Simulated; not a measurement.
# How the field shapes the ³³S line of CaSO₄·₂H₂O

CaSO₄·₂H₂O in the monoclinic space group C2/c. The field gradients at the nuclei come from a PBEsol calculation by the program. ³³S has spin 3/2. Drawn is its central transition under fast spinning, to second order in the quadrupolar coupling, with 0.25 ppm of broadening; dotted lines mark the isotropic shift.

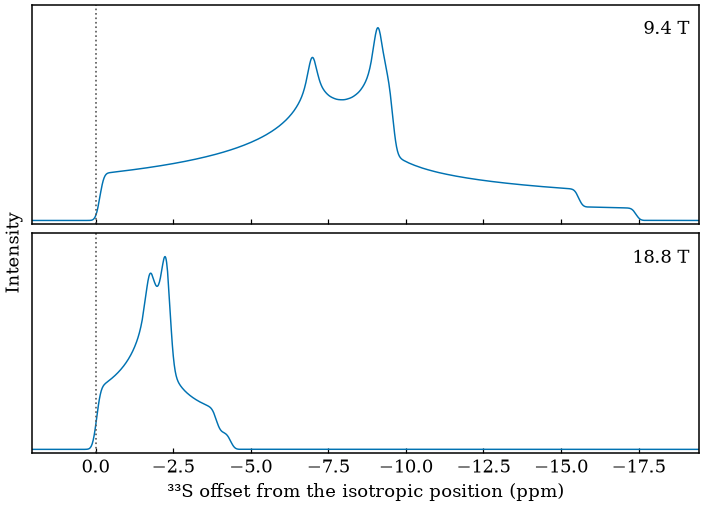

| site | neighbours | atoms in the computed cell | C_Q (MHz) | η |
| --- | --- | --- | --- | --- |
| S | four O at 1.49 to 1.50 Å | 2 | 0.49 | 0.75 |

One site gives one such line: its steps and horns come from crystallites in all orientations, not from several sites. The second-order effect pulls the line to the right of its isotropic position, the centre of gravity of S by 7.6 ppm at 9.4 T and by 1.9 ppm at 18.8 T. In ppm it falls with the square of the field, so the width shrinks by the same factor, 4.0.

Cost of the run (SCF and fields at the nuclei, PBEsol, CaH4SO6, 24 atoms, k-mesh 3×3×4, cutoff 420 eV): 6.1 s of wall time on 4 threads of Arm Neoverse V1, shared host.
